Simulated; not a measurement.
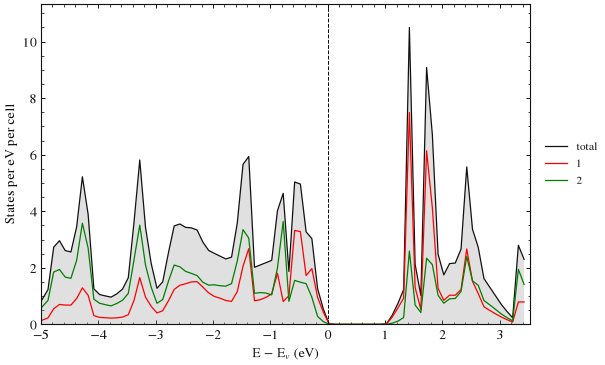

Density of states. Energies are counted from the top of the valence band. The partial curves are projected on Löwdin-orthogonalised atomic shells.

Calculation on Te₂Mo, space group P-6m2 (No. 187), 3 atoms in the cell.

Level of theory: DFT PBE, scalar-relativistic, plane waves, PAW, no spin polarisation, 6×6×1 k mesh, 420 eV cutoff, Gaussian smearing of 0.1 eV.

### Assign each number in the legend. The candidates: Mo 4d, Te 5p.

1 is Mo 4d; 2 is Te 5p.

### Metal or insulator, going by the density of states?

There is a gap; over the k points computed it is 1.05 eV.

The k mesh is coarse for this system. Spin-orbit coupling is left out, which matters for Te.

Run time: the PBE single point behind this (3 atoms in its input) took 7 s on one thread (processor not recorded). The program was a development build.
